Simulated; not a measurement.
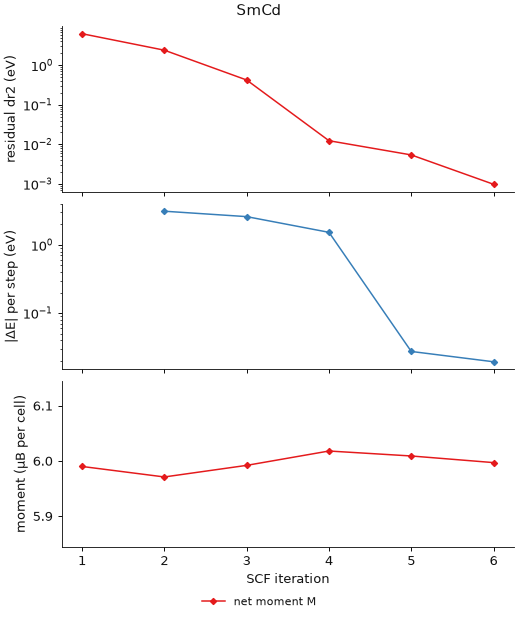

The plot shows the SCF iterations of a calculation: density residual dr2, step-to-step change of the Harris–Foulkes energy, magnetic moments. dr2 is the charge part; the magnetisation has a residual of its own.

SmCd (2 atoms in the cell), run with an electronic-structure code.

```
crystal:
  lattice:
    - [3.8449599534, 0.0, 0.0]
    - [0.0, 3.8449599534, 0.0]
    - [0.0, 0.0, 3.8449599534]
  atoms:
    - { symbol: Sm, position: [0.5, 0.5, 0.5], spin: 5.0 }
    - { symbol: Cd, position: [0.0, 0.0, 0.0] }
  symmetry: { detect: false }
magnetization:
  spin_polarized: true
kpoints:
  mp_grid: { grid: [11, 11, 11] }
scf:
  occupations: { method: fermi_dirac, width: 0.08 }
hamiltonian:
  xc: pbe
  pseudopotentials: { kind: paw }
output:
  forces: true
  stress: true
  eigenvalues: true
  efg: { contact_densities: true }
```

Launched with:
```bash
dft run input.yaml --threads 1 --pin off --max-ram 3072MiB --backend cpu --events-out ev --progress --plain --runs-dir out
```

> How did this run end?

It did not finish: the time limit cut it off after 6 iterations. The residual is still falling at the last step (down to 10⁻³).

> What happens to the magnetisation?

The net moment stays at 6.0 μB per cell, though in an unconverged run this needn't be final.

Time and hardware: the run behind this (2 atoms in its input) was stopped at its time limit after 3 min of wall time on one thread of Arm Neoverse V1, with a peak memory of 1.5 GiB. The host was shared with other jobs. The program was a development build.
